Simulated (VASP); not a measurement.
# Electronic density of states of ZrC

ZrC in the cubic space group Fm3̄m, a = 4.696 Å. Computed with optB86b-vdW in VASP (14 × 14 × 14 k-points). The cell was relaxed with optB86b-vdW. Zero is the Fermi level.

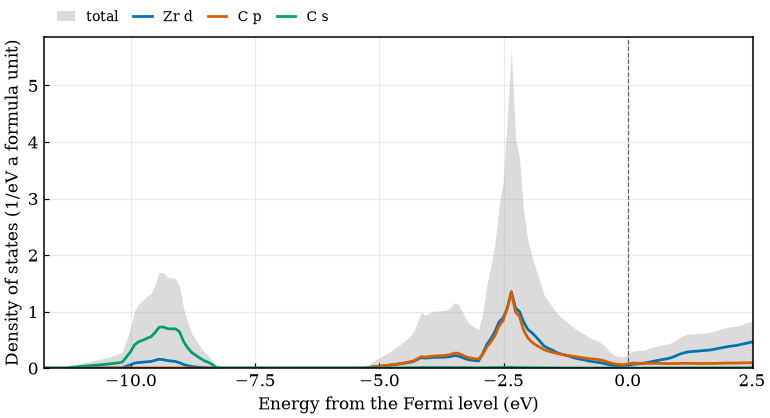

The density of states at the Fermi level is 0.23 per eV and formula unit. The Fermi level lies in a dip, since the 2 eV below it average 0.79. Free of electron–phonon enhancement, the electronic heat capacity that goes with it has γ = 0.55 mJ/(mol K²). From about −5.2 eV up to zero the filled states follow one another without a break and hold 6 electrons a formula unit. Below them, between −11.2 and −8.3 eV, lie states for 2 electrons: mainly C s (about 40 %). The run's other 8 electrons a formula unit lie deeper. Shares are parts of the total, and like the curves by orbital they count only what lies inside spheres round the atoms.

Measured cost: 64 s on 2 MPI ranks of Intel Xeon Platinum 8259CL at 2.50GHz (Skylake/Cascade Lake), shared host (VASP, SCF and DOS, optB86b-vdW, ZrC, 2 atoms, k-mesh 14×14×14, cutoff 520 eV).
